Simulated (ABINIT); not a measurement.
# CO₂: electron bands

CO₂ in the orthorhombic space group Cmce; a = 5.272 Å, b = 4.775 Å and c = 6.587 Å. The bands below were computed with PBEsol in ABINIT (a plane-wave cutoff of 1007 eV). Dots are the computed points. Zero is the top of the valence band.

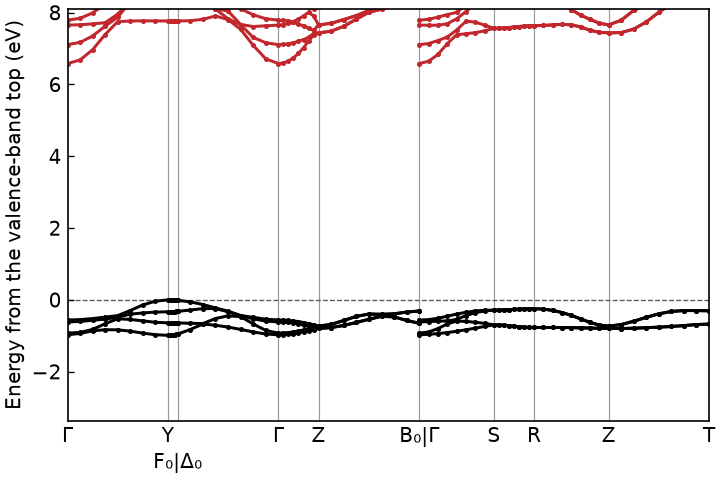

## Exercises

1. Where on the path does the valence band peak?
2. Where is the bottom of the conduction band?
3. Is the gap on this path direct, and how large is it?

## Answers

1. At Y.
2. At Γ.
3. Indirect, 6.58 eV; the smallest vertical gap is 7.14 eV.

Gaps from PBEsol tend to fall short of measured ones, often by a third or more. The run says nothing on whether this crystal structure is the stable one.

Measured cost of this study's runs, whether or not they are used above (ABINIT, PBEsol, CO2, 6 atoms, cutoff 37 Ha), all on 8 MPI ranks of Arm Neoverse V2, shared host:

| run | k-mesh | wall time |
| --- | --- | --- |
| SCF | 6×6×4 | 24 s |
| bands | – | 23 s |

Each time is that of one step. Some steps read the files of earlier runs, which need not all be listed here.
